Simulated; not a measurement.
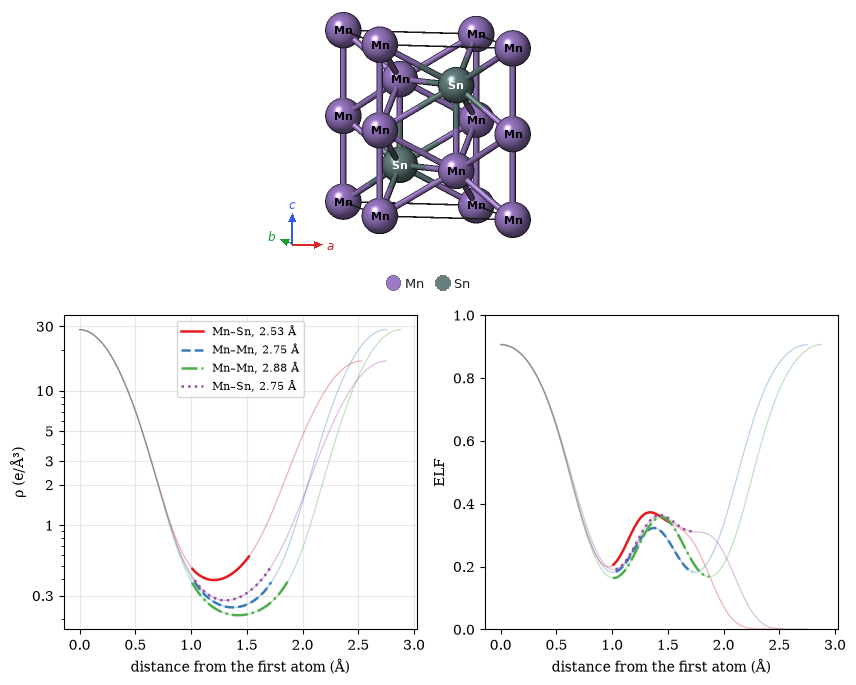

Figure. Mn2Sn. Valence charge density (pseudo) and ELF along straight lines between neighbouring atoms. Thin, pale parts lie inside the atomic spheres. The structure is drawn too.

Space group P6₃/mmc; started from the Mn2Sn prototype; computed pressure about −6 GPa in this cell; the SCF solution may not be the lowest one; the program warned that another magnetic order may lie lower and a starting moment wasn't kept; spin-polarised.

These are results of DFT LDA, scalar-relativistic, plane waves, PAW, not measurements.

Core electrons are frozen (PAW), and the valence fields are smoothed inside the atomic spheres.

> What can be read from the curves?

Mn–Sn (2.53 Å): the density is about 0.4 e/Å³ at the midpoint; the ELF is about 0.35 at the midpoint.
Mn–Mn (2.75 Å): the density is about 0.25 e/Å³ at the midpoint; the ELF is about 0.30 at the midpoint.
Mn–Mn (2.88 Å): the density is about 0.22 e/Å³ at the midpoint; the ELF is about 0.35 at the midpoint.
Mn–Sn (2.75 Å): the density is about 0.28 e/Å³ at the midpoint; the ELF is about 0.35 at the midpoint.

The LDA single point behind this (6 atoms in its input) needed 9.4 s of wall time on 8 threads of Intel Xeon at 2.7 GHz, with a peak memory of 0.85 GiB. The command was `dft run input.yaml --threads 8 --pin off --max-ram 15360MiB --backend cpu --events-out ev --progress --plain --runs-dir out`. The host was shared, so the time is rough. The program was a development build.
